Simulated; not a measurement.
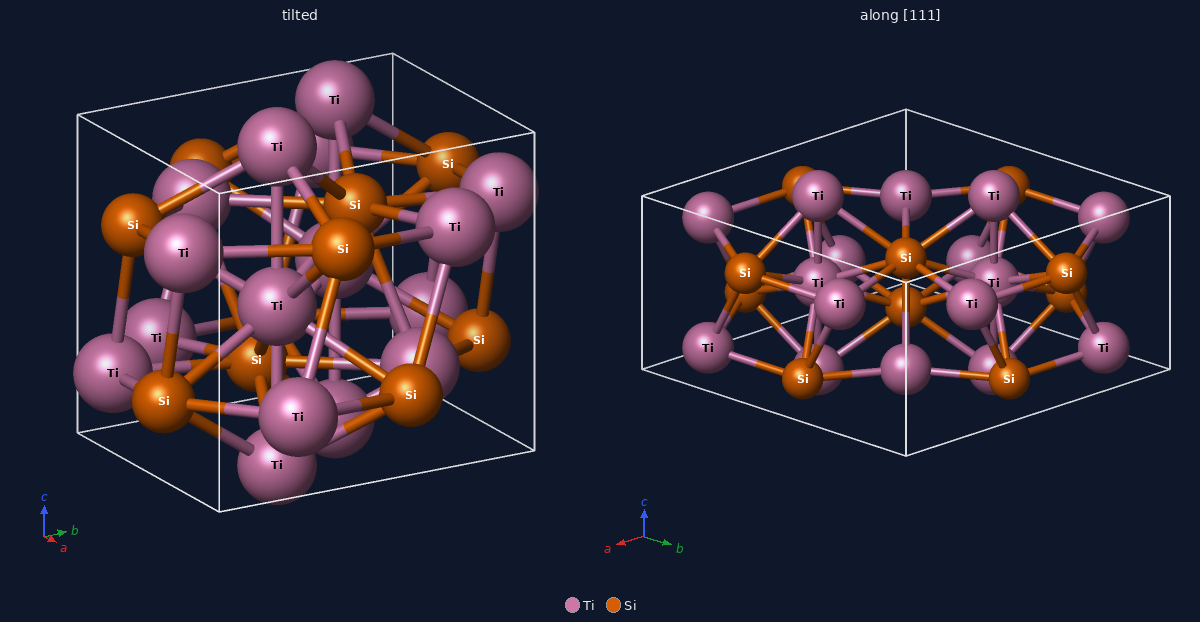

The figure gives a ball-and-stick picture of the atoms, viewed slightly off an axis and along [111]. The edges of the conventional unit cell are marked.

Explain the picture.

- It has the composition Ti$_{5}$Si$_{3}$.
- The symmetry is that of P6_3/mcm (No. 193), on a primitive hexagonal lattice.
- Atoms per cell: 16 (10 Ti, 6 Si).
- Each Si has nine Ti. Ti takes two kinds of site: 4d with six Si and two Ti; 6g with five Si. Not all metal-metal contacts are counted.
- The bonds build a three-dimensional framework.

It goes back to a structure as deposited in the Crystallography Open Database. Earlier steps of the study may have refined or changed the cell and positions. It was the input of a calculation with the program.

Time and hardware: the run behind this (16 atoms in its input) took 16 s of wall time on 4 threads of Intel Xeon 6975P-C (Granite Rapids), with a peak memory of 1.8 GiB. The host was shared with other jobs. The program was a development build.
